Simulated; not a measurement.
# ZrHO (doublet): wB97M-V, B2PLYP, RPA-PBE over vertical spin and charge gaps and displaced geometries, def2-SVP

How well do these functionals follow the top wave-function level for ZrHO (doublet) over vertical spin and charge gaps and displaced geometries?

Program: an electronic-structure code, Gaussian basis. Level of theory: def2-SVP, all electrons in the functionals, frozen cores in the correlation of double hybrids and RPA. These are calculated values, not measurements.

To be run: wB97M-V, B2PLYP, RPA-PBE, at charge 0, doublet; charge 0, quartet; charge 1, singlet; charge 1, triplet; displaced geometry v1; displaced geometry v2.

14 further runs of the same task are left out: 2 for a known fault of the program, 4 that didn't finish, 8 set aside as unsound or not needed. Runs told in other sessions of the task aren't counted.

## 1. The geometry

The geometry is a PBE0/def2-TZVP stationary point (not a proven minimum). No spin-orbit coupling is included. Elements past krypton take def2 core potentials.

3 atoms, charge 0, spin multiplicity 2.

Atoms are counted from 1 here; the program's logs count them from 0.

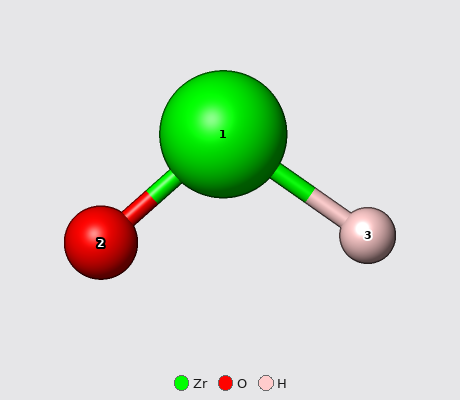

The geometry (zirconium green, oxygen red, hydrogen pink); atoms are numbered from 1 in the order of the file.

As a file:

```xyz
3
charge 0, multiplicity 2
Zr    0.0000   -0.0353    0.2483
O     0.0000    0.0919   -1.4670
H     0.0000    1.7355    0.8114
```

No dispersion term is added; wB97M-V holds VV10 nonlocal correlation.

The geometry shown and the zero of energy belong to the point charge 0, doublet. The yardstick, UCCSD(T), and other wave-function levels (R restricted, U unrestricted, valence and pair active spaces) come from earlier runs.

## 2. wB97M-V, charge 0, doublet

Input file in.yaml:

```yaml
crystal:
  periodic: [false, false, false]
  atoms:
    - {symbol: Zr, position_ang: [0.000000, -0.035300, 0.248333]}
    - {symbol: O, position_ang: [0.000000, 0.091937, -1.467045]}
    - {symbol: H, position_ang: [0.000000, 1.735473, 0.811435]}
basis:
  gaussian: {orbitals: def2-SVP}
magnetization: {spin_polarized: true, initial_magnetization: 1}
hamiltonian: {xc: {name: wB97M-V}}
output: {orbitals: {seedname: orbitals}}
```

Launch:

```bash
dft run in.yaml --threads 1 --pin off --events-out ev --progress --plain --max-ram 2393MiB
```

The log of the run, shortened:

```text
Functional definition: wB97M-V
  name "wB97M-V"
  cite "Mardirossian & Head-Gordon, J. Chem. Phys. 144, 214110 (2016) doi:10.1063/1.4952647"
  cite "Becke, J. Chem. Phys. 107, 8554 (1997) doi:10.1063/1.475007"
  cite "Vydrov & Van Voorhis, J. Chem. Phys. 133, 244103 (2010) doi:10.1063/1.3521275"
  # Of w^i u^j: cxij and so on, Table III.
[...]
  gx(w, u) = 1 - cx + cx01*u + cx10*w
  gss(w, u) = css00 + css04*u^4 + css10*w + css20*w^2 + css43*w^4*u^3
  gos(w, u) = cos00 + cos10*w + (cos20 + cos21*u)*w^2 + (cos60 + cos61*u)*w^6
[...]
      + integral(e_c_pw_mod_opposite_spin*gos(b97_w_opposite, b97_u_opposite)) + vv10(b, c)
508 factors; their error is unknown
130 factors; integrals over basis functions are off by at most 4.3e-5 eV
[...]
mean field -3337.94577525 eV, -122.6672446994 hartree, gradient 1.3e-5 eV, S^2 0.751518; 3 other end points of the search recorded, 0 dependent functions left out
reference -3337.94582338 eV, -122.6672464683 hartree; 11, 10 occupied and 39, 40 virtual orbitals, 508 factors
Total energy: -3337.94582338 eV, -122.6672464683 hartree
```

It took 24 s on 1 thread of Arm Neoverse V1, shared host; peak memory 0.28 GiB.

From the report: ⟨S²⟩ of the determinant 0.752 (pure doublet: 0.75).

## 3. wB97M-V, charge 0, quartet

in.yaml: that of step 2 with these lines changed.

```diff
@@ -8,3 +8,3 @@
   gaussian: {orbitals: def2-SVP}
-magnetization: {spin_polarized: true, initial_magnetization: 1}
+magnetization: {spin_polarized: true, initial_magnetization: 3}
 hamiltonian: {xc: {name: wB97M-V}}
```

Same command.

The log of the run, shortened:

```text
Functional definition: wB97M-V
  name "wB97M-V"
  cite "Mardirossian & Head-Gordon, J. Chem. Phys. 144, 214110 (2016) doi:10.1063/1.4952647"
  cite "Becke, J. Chem. Phys. 107, 8554 (1997) doi:10.1063/1.475007"
  cite "Vydrov & Van Voorhis, J. Chem. Phys. 133, 244103 (2010) doi:10.1063/1.3521275"
  # Of w^i u^j: cxij and so on, Table III.
[...]
  gx(w, u) = 1 - cx + cx01*u + cx10*w
  gss(w, u) = css00 + css04*u^4 + css10*w + css20*w^2 + css43*w^4*u^3
  gos(w, u) = cos00 + cos10*w + (cos20 + cos21*u)*w^2 + (cos60 + cos61*u)*w^6
[...]
      + integral(e_c_pw_mod_opposite_spin*gos(b97_w_opposite, b97_u_opposite)) + vv10(b, c)
509 factors; integrals over basis functions are off by at most 9.0e-4 eV
130 factors; integrals over basis functions are off by at most 4.3e-5 eV
[...]
mean field -3334.10866618 eV, -122.5262335422 hartree, gradient 1.4e-5 eV, S^2 3.755249; 5 other end points of the search recorded, 0 dependent functions left out
reference -3334.10871106 eV, -122.5262351914 hartree; 12, 9 occupied and 38, 41 virtual orbitals, 509 factors
Total energy: -3334.10871106 eV, -122.5262351914 hartree
```

Run time: 25 s. Hardware: 1 thread of Arm Neoverse V1, shared host; peak memory 0.27 GiB.

From the report: ⟨S²⟩ of the determinant 3.755 (pure quartet: 3.75).

From charge 0, doublet: +88.5 kcal/mol.

## 4. wB97M-V, charge 1, singlet

in.yaml: that of step 3 with these lines changed.

```diff
@@ -8,4 +8,4 @@
   gaussian: {orbitals: def2-SVP}
-magnetization: {spin_polarized: true, initial_magnetization: 3}
+total_charge: 1
 hamiltonian: {xc: {name: wB97M-V}}
-output: {orbitals: {seedname: orbitals}}
+output: {forces: true, orbitals: {seedname: orbitals}}
```

Launched as before.

The log of the run, shortened:

```text
Functional definition: wB97M-V
  name "wB97M-V"
  cite "Mardirossian & Head-Gordon, J. Chem. Phys. 144, 214110 (2016) doi:10.1063/1.4952647"
  cite "Becke, J. Chem. Phys. 107, 8554 (1997) doi:10.1063/1.475007"
  cite "Vydrov & Van Voorhis, J. Chem. Phys. 133, 244103 (2010) doi:10.1063/1.3521275"
  # Of w^i u^j: cxij and so on, Table III.
[...]
  gx(w, u) = 1 - cx + cx01*u + cx10*w
  gss(w, u) = css00 + css04*u^4 + css10*w + css20*w^2 + css43*w^4*u^3
  gos(w, u) = cos00 + cos10*w + (cos20 + cos21*u)*w^2 + (cos60 + cos61*u)*w^6
[...]
      + integral(e_c_pw_mod_opposite_spin*gos(b97_w_opposite, b97_u_opposite)) + vv10(b, c)
509 factors; integrals over basis functions are off by at most 9.0e-4 eV
130 factors; integrals over basis functions are off by at most 4.3e-5 eV
[...]
mean field -3331.00258680 eV, -122.4120872302 hartree, gradient 7.6e-5 eV, S^2 0.000000; 0 other end points of the search recorded, 0 dependent functions left out
[...]
reference -3331.00266871 eV, -122.4120902404 hartree; 10, 10 occupied and 40, 40 virtual orbitals, 509 factors
Total energy: -3331.00266871 eV, -122.4120902404 hartree
Atom 0 at     0.000000    -0.035300     0.248333 Å, force    -0.000000     0.707850    -1.936362 eV/Å
Atom 1 at     0.000000     0.091937    -1.467045 Å, force    -0.000000    -0.102689     2.186422 eV/Å
Atom 2 at     0.000000     1.735473     0.811435 Å, force    -0.000000    -0.605160    -0.250060 eV/Å
Dipole moment:    -0.000000    -0.782434     1.070709 e Å
```

Run time: 6.5 s. Hardware: 1 thread of Arm Neoverse V1, shared host.

From charge 0, doublet: +160.1 kcal/mol.

## 5. wB97M-V, charge 1, triplet

in.yaml: that of step 4 with these lines changed.

```diff
@@ -9,2 +9,3 @@
 total_charge: 1
+magnetization: {spin_polarized: true, initial_magnetization: 2}
 hamiltonian: {xc: {name: wB97M-V}}
```

Same command.

The log of the run, shortened:

```text
Functional definition: wB97M-V
  name "wB97M-V"
  cite "Mardirossian & Head-Gordon, J. Chem. Phys. 144, 214110 (2016) doi:10.1063/1.4952647"
  cite "Becke, J. Chem. Phys. 107, 8554 (1997) doi:10.1063/1.475007"
  cite "Vydrov & Van Voorhis, J. Chem. Phys. 133, 244103 (2010) doi:10.1063/1.3521275"
  # Of w^i u^j: cxij and so on, Table III.
[...]
  gx(w, u) = 1 - cx + cx01*u + cx10*w
  gss(w, u) = css00 + css04*u^4 + css10*w + css20*w^2 + css43*w^4*u^3
  gos(w, u) = cos00 + cos10*w + (cos20 + cos21*u)*w^2 + (cos60 + cos61*u)*w^6
[...]
      + integral(e_c_pw_mod_opposite_spin*gos(b97_w_opposite, b97_u_opposite)) + vv10(b, c)
509 factors; integrals over basis functions are off by at most 9.0e-4 eV
130 factors; integrals over basis functions are off by at most 4.3e-5 eV
[...]
mean field -3328.07295553 eV, -122.3044252668 hartree, gradient 5.5e-6 eV, S^2 2.003733; 5 other end points of the search recorded, 0 dependent functions left out
[...]
reference -3328.07303036 eV, -122.3044280167 hartree; 11, 9 occupied and 39, 41 virtual orbitals, 509 factors
Total energy: -3328.07303036 eV, -122.3044280167 hartree
Atom 0 at     0.000000    -0.035300     0.248333 Å, force    -0.000000    -2.196458    -2.244253 eV/Å
Atom 1 at     0.000000     0.091937    -1.467045 Å, force     0.000000     0.007210     1.675448 eV/Å
Atom 2 at     0.000000     1.735473     0.811435 Å, force     0.000000     2.189248     0.568805 eV/Å
Dipole moment:    -0.000000    -0.054317     1.398761 e Å
```

Wall time 40 s (1 thread of Arm Neoverse V1, shared host); peak memory 0.27 GiB.

From the report: ⟨S²⟩ of the determinant 2.004 (pure triplet: 2.00).

From charge 0, doublet: +227.7 kcal/mol.

## 6. wB97M-V, displaced geometry v1

Input file in.yaml:

```yaml
crystal:
  periodic: [false, false, false]
  atoms:
    - {symbol: Zr, position_ang: [-0.000316, -0.033316, 0.250483]}
    - {symbol: O, position_ang: [-0.001149, 0.077779, -1.476048]}
    - {symbol: H, position_ang: [0.046815, 1.780625, 0.759818]}
basis:
  gaussian: {orbitals: def2-SVP}
magnetization: {spin_polarized: true, initial_magnetization: 1}
hamiltonian: {xc: {name: wB97M-V}}
output: {forces: true, orbitals: {seedname: orbitals}}
```

Same command.

The log of the run, shortened:

```text
Functional definition: wB97M-V
  name "wB97M-V"
  cite "Mardirossian & Head-Gordon, J. Chem. Phys. 144, 214110 (2016) doi:10.1063/1.4952647"
  cite "Becke, J. Chem. Phys. 107, 8554 (1997) doi:10.1063/1.475007"
  cite "Vydrov & Van Voorhis, J. Chem. Phys. 133, 244103 (2010) doi:10.1063/1.3521275"
  # Of w^i u^j: cxij and so on, Table III.
[...]
  gx(w, u) = 1 - cx + cx01*u + cx10*w
  gss(w, u) = css00 + css04*u^4 + css10*w + css20*w^2 + css43*w^4*u^3
  gos(w, u) = cos00 + cos10*w + (cos20 + cos21*u)*w^2 + (cos60 + cos61*u)*w^6
[...]
      + integral(e_c_pw_mod_opposite_spin*gos(b97_w_opposite, b97_u_opposite)) + vv10(b, c)
509 factors; integrals over basis functions are off by at most 8.7e-4 eV
130 factors; integrals over basis functions are off by at most 4.3e-5 eV
[...]
mean field -3337.93609723 eV, -122.6668890389 hartree, gradient 7.4e-6 eV, S^2 0.751581; 3 other end points of the search recorded, 0 dependent functions left out
[...]
reference -3337.93614548 eV, -122.6668908119 hartree; 11, 10 occupied and 39, 40 virtual orbitals, 509 factors
Total energy: -3337.93614548 eV, -122.6668908119 hartree
Atom 0 at    -0.000316    -0.033316     0.250483 Å, force     0.010176     0.445206    -0.532664 eV/Å
Atom 1 at    -0.001149     0.077779    -1.476048 Å, force    -0.003250    -0.168023     0.479964 eV/Å
Atom 2 at     0.046815     1.780625     0.759818 Å, force    -0.006926    -0.277182     0.052700 eV/Å
Dipole moment:    -0.018485    -0.793966     0.790342 e Å
```

Run time: 21 s. Hardware: 1 thread of Arm Neoverse V1, shared host; peak memory 0.27 GiB.

From the report: ⟨S²⟩ of the determinant 0.752 (pure doublet: 0.75).

From charge 0, doublet: +0.2 kcal/mol.

## 7. wB97M-V, displaced geometry v2

Input file in.yaml:

```yaml
crystal:
  periodic: [false, false, false]
  atoms:
    - {symbol: Zr, position_ang: [0.025195, -0.036314, 0.246588]}
    - {symbol: O, position_ang: [-0.139680, 0.099297, -1.457197]}
    - {symbol: H, position_ang: [-0.063059, 1.710409, 0.813103]}
basis:
  gaussian: {orbitals: def2-SVP}
magnetization: {spin_polarized: true, initial_magnetization: 1}
hamiltonian: {xc: {name: wB97M-V}}
output: {orbitals: {seedname: orbitals}}
```

Same command.

The log of the run, shortened:

```text
Functional definition: wB97M-V
  name "wB97M-V"
  cite "Mardirossian & Head-Gordon, J. Chem. Phys. 144, 214110 (2016) doi:10.1063/1.4952647"
  cite "Becke, J. Chem. Phys. 107, 8554 (1997) doi:10.1063/1.475007"
  cite "Vydrov & Van Voorhis, J. Chem. Phys. 133, 244103 (2010) doi:10.1063/1.3521275"
  # Of w^i u^j: cxij and so on, Table III.
[...]
  gx(w, u) = 1 - cx + cx01*u + cx10*w
  gss(w, u) = css00 + css04*u^4 + css10*w + css20*w^2 + css43*w^4*u^3
  gos(w, u) = cos00 + cos10*w + (cos20 + cos21*u)*w^2 + (cos60 + cos61*u)*w^6
[...]
      + integral(e_c_pw_mod_opposite_spin*gos(b97_w_opposite, b97_u_opposite)) + vv10(b, c)
508 factors; their error is unknown
130 factors; integrals over basis functions are off by at most 4.4e-5 eV
[...]
mean field -3337.94204911 eV, -122.6671077664 hartree, gradient 1.2e-5 eV, S^2 0.751506; 3 other end points of the search recorded, 0 dependent functions left out
reference -3337.94209713 eV, -122.6671095310 hartree; 11, 10 occupied and 39, 40 virtual orbitals, 508 factors
Total energy: -3337.94209713 eV, -122.6671095310 hartree
```

Wall time 23 s (1 thread of Arm Neoverse V1, shared host); peak memory 0.28 GiB.

From the report: ⟨S²⟩ of the determinant 0.752 (pure doublet: 0.75).

From charge 0, doublet: +0.1 kcal/mol.

## 8. B2PLYP, charge 0, doublet

Input file in.yaml:

```yaml
crystal:
  periodic: [false, false, false]
  atoms:
    - {symbol: Zr, position_ang: [0.000000, -0.035300, 0.248333]}
    - {symbol: O, position_ang: [0.000000, 0.091937, -1.467045]}
    - {symbol: H, position_ang: [0.000000, 1.735473, 0.811435]}
basis:
  gaussian: {orbitals: def2-SVP}
magnetization: {spin_polarized: true, initial_magnetization: 1}
hamiltonian: {xc: {name: B2PLYP}}
correlation: {electrons: outside_noble_gas}
```

The command is unchanged.

The log of the run, shortened:

```text
Functional definition: B2PLYP
  name "B2PLYP"
  cite "Grimme, J. Chem. Phys. 124, 034108 (2006) doi:10.1063/1.2148954"
  cite "Becke, Phys. Rev. A 38, 3098 (1988) doi:10.1103/PhysRevA.38.3098"
  cite "Lee, Yang & Parr, Phys. Rev. B 37, 785 (1988) doi:10.1103/PhysRevB.37.785"
[...]
509 factors; integrals over basis functions are off by at most 9.0e-4 eV
[...]
mean field -3332.19771809 eV, -122.4560074950 hartree, gradient 7.5e-6 eV, S^2 0.754480; 4 other end points of the search recorded, 0 dependent functions left out
5 core orbitals not correlated: weight in the atoms' cores, before any rotation towards them, 0.938 or more for the frozen orbitals, at most 0.055 for the correlated occupied ones
reference -3332.19784827 eV, -122.4560122793 hartree; 6, 5 occupied and 39, 40 virtual orbitals, 509 factors
second order -10.97403576 eV of doubles, -0.00000000 eV of singles
Total energy: -3335.16083793 eV, -122.5649001407 hartree
```

It took 4.9 s on 1 thread of Arm Neoverse V1, shared host.

From the report: ⟨S²⟩ of the determinant 0.754 (pure doublet: 0.75).

## 9. B2PLYP, charge 0, quartet

in.yaml: that of step 8 with these lines changed.

```diff
@@ -8,3 +8,3 @@
   gaussian: {orbitals: def2-SVP}
-magnetization: {spin_polarized: true, initial_magnetization: 1}
+magnetization: {spin_polarized: true, initial_magnetization: 3}
 hamiltonian: {xc: {name: B2PLYP}}
```

The command is unchanged.

The log of the run, shortened:

```text
Functional definition: B2PLYP
  name "B2PLYP"
  cite "Grimme, J. Chem. Phys. 124, 034108 (2006) doi:10.1063/1.2148954"
  cite "Becke, Phys. Rev. A 38, 3098 (1988) doi:10.1103/PhysRevA.38.3098"
  cite "Lee, Yang & Parr, Phys. Rev. B 37, 785 (1988) doi:10.1103/PhysRevB.37.785"
[...]
509 factors; integrals over basis functions are off by at most 9.0e-4 eV
[...]
mean field -3328.67518170 eV, -122.3265566702 hartree, gradient 8.5e-6 eV, S^2 3.759038; 4 other end points of the search recorded, 0 dependent functions left out
5 core orbitals not correlated: weight in the atoms' cores, before any rotation towards them, 0.929 or more for the frozen orbitals, at most 0.063 for the correlated occupied ones
reference -3328.67531037 eV, -122.3265613988 hartree; 7, 4 occupied and 38, 41 virtual orbitals, 509 factors
second order -10.22924663 eV of doubles, -0.00000000 eV of singles
Total energy: -3331.43720696 eV, -122.4280592264 hartree
```

Run time: 4.5 s. Hardware: 1 thread of Arm Neoverse V1, shared host.

From the report: ⟨S²⟩ of the determinant 3.759 (pure quartet: 3.75).

From charge 0, doublet: +85.9 kcal/mol.

## 10. B2PLYP, charge 1, singlet

in.yaml: that of step 9 with these lines changed.

```diff
@@ -8,3 +8,3 @@
   gaussian: {orbitals: def2-SVP}
-magnetization: {spin_polarized: true, initial_magnetization: 3}
+total_charge: 1
 hamiltonian: {xc: {name: B2PLYP}}
```

Same command.

The log of the run, shortened:

```text
Functional definition: B2PLYP
  name "B2PLYP"
  cite "Grimme, J. Chem. Phys. 124, 034108 (2006) doi:10.1063/1.2148954"
  cite "Becke, Phys. Rev. A 38, 3098 (1988) doi:10.1103/PhysRevA.38.3098"
  cite "Lee, Yang & Parr, Phys. Rev. B 37, 785 (1988) doi:10.1103/PhysRevB.37.785"
[...]
509 factors; integrals over basis functions are off by at most 9.0e-4 eV
[...]
mean field -3325.21975124 eV, -122.1995719433 hartree, gradient 3.6e-6 eV, S^2 0.000000; 0 other end points of the search recorded, 0 dependent functions left out
5 core orbitals not correlated: weight in the atoms' cores, before any rotation towards them, 0.947 or more for the frozen orbitals, at most 0.046 for the correlated occupied ones
reference -3325.21991511 eV, -122.1995779655 hartree; 5, 5 occupied and 40, 40 virtual orbitals, 509 factors
second order -11.52187500 eV of doubles, -0.00000000 eV of singles
Total energy: -3328.33082136 eV, -122.3139016615 hartree
```

It took 2 s on 1 thread of Arm Neoverse V1, shared host.

From charge 0, doublet: +157.5 kcal/mol.

## 11. B2PLYP, charge 1, triplet

in.yaml: that of step 10 with these lines changed.

```diff
@@ -9,2 +9,3 @@
 total_charge: 1
+magnetization: {spin_polarized: true, initial_magnetization: 2}
 hamiltonian: {xc: {name: B2PLYP}}
```

The command is unchanged.

The log of the run, shortened:

```text
Functional definition: B2PLYP
  name "B2PLYP"
  cite "Grimme, J. Chem. Phys. 124, 034108 (2006) doi:10.1063/1.2148954"
  cite "Becke, Phys. Rev. A 38, 3098 (1988) doi:10.1103/PhysRevA.38.3098"
  cite "Lee, Yang & Parr, Phys. Rev. B 37, 785 (1988) doi:10.1103/PhysRevB.37.785"
[...]
509 factors; integrals over basis functions are off by at most 9.0e-4 eV
[...]
mean field -3322.67646893 eV, -122.1061080421 hartree, gradient 2.9e-6 eV, S^2 2.007708; 3 other end points of the search recorded, 0 dependent functions left out
5 core orbitals not correlated: weight in the atoms' cores, before any rotation towards them, 0.938 or more for the frozen orbitals, at most 0.055 for the correlated occupied ones
reference -3322.67662434 eV, -122.1061137533 hartree; 6, 4 occupied and 39, 41 virtual orbitals, 509 factors
second order -10.49603499 eV of doubles, -0.00000000 eV of singles
Total energy: -3325.51055379 eV, -122.2102587396 hartree
```

Run time: 8.5 s. Hardware: 1 thread of Arm Neoverse V1, shared host.

From the report: ⟨S²⟩ of the determinant 2.008 (pure triplet: 2.00).

From charge 0, doublet: +222.5 kcal/mol.

## 12. B2PLYP, displaced geometry v1

Input file in.yaml:

```yaml
crystal:
  periodic: [false, false, false]
  atoms:
    - {symbol: Zr, position_ang: [-0.000316, -0.033316, 0.250483]}
    - {symbol: O, position_ang: [-0.001149, 0.077779, -1.476048]}
    - {symbol: H, position_ang: [0.046815, 1.780625, 0.759818]}
basis:
  gaussian: {orbitals: def2-SVP}
magnetization: {spin_polarized: true, initial_magnetization: 1}
hamiltonian: {xc: {name: B2PLYP}}
correlation: {electrons: outside_noble_gas}
```

The command is unchanged.

The log of the run, shortened:

```text
Functional definition: B2PLYP
  name "B2PLYP"
  cite "Grimme, J. Chem. Phys. 124, 034108 (2006) doi:10.1063/1.2148954"
  cite "Becke, Phys. Rev. A 38, 3098 (1988) doi:10.1103/PhysRevA.38.3098"
  cite "Lee, Yang & Parr, Phys. Rev. B 37, 785 (1988) doi:10.1103/PhysRevB.37.785"
[...]
509 factors; integrals over basis functions are off by at most 8.7e-4 eV
[...]
mean field -3332.18724734 eV, -122.4556227022 hartree, gradient 3.7e-6 eV, S^2 0.754764; 4 other end points of the search recorded, 0 dependent functions left out
5 core orbitals not correlated: weight in the atoms' cores, before any rotation towards them, 0.941 or more for the frozen orbitals, at most 0.052 for the correlated occupied ones
reference -3332.18737789 eV, -122.4556274997 hartree; 6, 5 occupied and 39, 40 virtual orbitals, 509 factors
second order -11.04048283 eV of doubles, -0.00000000 eV of singles
Total energy: -3335.16830825 eV, -122.5651746700 hartree
```

It took 5.5 s on 1 thread of Arm Neoverse V1, shared host.

From the report: ⟨S²⟩ of the determinant 0.755 (pure doublet: 0.75).

From charge 0, doublet: -0.2 kcal/mol.

## 13. B2PLYP, displaced geometry v2

Input file in.yaml:

```yaml
crystal:
  periodic: [false, false, false]
  atoms:
    - {symbol: Zr, position_ang: [0.025195, -0.036314, 0.246588]}
    - {symbol: O, position_ang: [-0.139680, 0.099297, -1.457197]}
    - {symbol: H, position_ang: [-0.063059, 1.710409, 0.813103]}
basis:
  gaussian: {orbitals: def2-SVP}
magnetization: {spin_polarized: true, initial_magnetization: 1}
hamiltonian: {xc: {name: B2PLYP}}
correlation: {electrons: outside_noble_gas}
```

Launched as before.

The log of the run, shortened:

```text
Functional definition: B2PLYP
  name "B2PLYP"
  cite "Grimme, J. Chem. Phys. 124, 034108 (2006) doi:10.1063/1.2148954"
  cite "Becke, Phys. Rev. A 38, 3098 (1988) doi:10.1103/PhysRevA.38.3098"
  cite "Lee, Yang & Parr, Phys. Rev. B 37, 785 (1988) doi:10.1103/PhysRevB.37.785"
[...]
509 factors; integrals over basis functions are off by at most 9.4e-4 eV
[...]
mean field -3332.19332887 eV, -122.4558461944 hartree, gradient 6.7e-6 eV, S^2 0.754423; 4 other end points of the search recorded, 0 dependent functions left out
5 core orbitals not correlated: weight in the atoms' cores, before any rotation towards them, 0.937 or more for the frozen orbitals, at most 0.056 for the correlated occupied ones
reference -3332.19345884 eV, -122.4558509707 hartree; 6, 5 occupied and 39, 40 virtual orbitals, 509 factors
second order -10.96183476 eV of doubles, -0.00000000 eV of singles
Total energy: -3335.15315423 eV, -122.5646177700 hartree
```

Wall time 5.5 s (1 thread of Arm Neoverse V1, shared host).

From the report: ⟨S²⟩ of the determinant 0.754 (pure doublet: 0.75).

From charge 0, doublet: +0.2 kcal/mol.

(Part 1 of 2 ends here.)
